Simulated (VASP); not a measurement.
# Bands of BaZrO₃ along high-symmetry lines, by element

BaZrO₃ in the cubic space group Pm3̄m; a = 4.212 Å. Calculated in VASP with the PBE functional (5 × 5 × 5 k-points). The size of the dots shows how much of each state lies on each element, as shares of the weight projected on atoms.

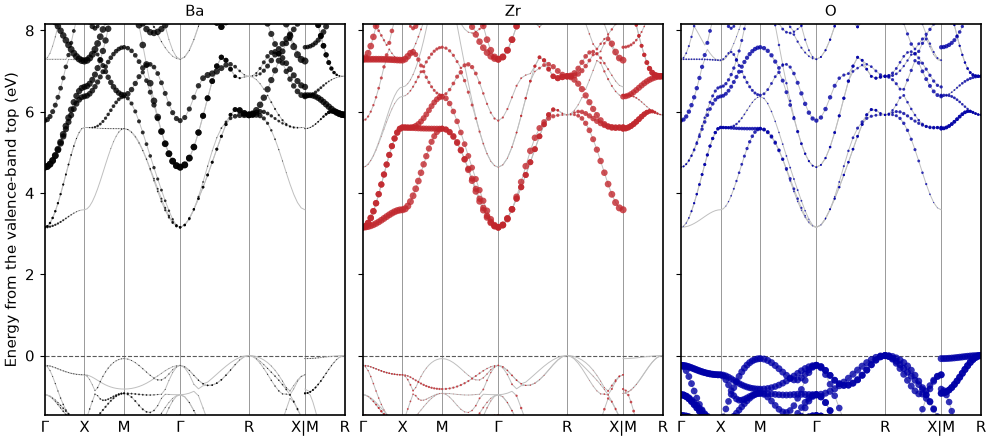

At the valence-band top, at R, nearly all of the weight lies on O. At the conduction-band bottom, at Γ, 88 % of the weight lies on Zr and 12 % on Ba. Along this path the valence-band top lies at R and the conduction-band bottom at Γ. The gap between them is 3.16 eV and indirect; the smallest vertical gap is 3.40 eV, at Γ. PBE as a rule gives too small a gap, so the measured one is probably larger. The run leaves out spin–orbit coupling, which splits some of these bands by up to a few tenths of an eV.

Measured cost: 85 s on 4 MPI ranks of AMD EPYC 7R13 (Zen 3), shared host (VASP, SCF and bands, PBE+D3(BJ), BaZrO3, 5 atoms, k-mesh 5×5×5, cutoff 520 eV).
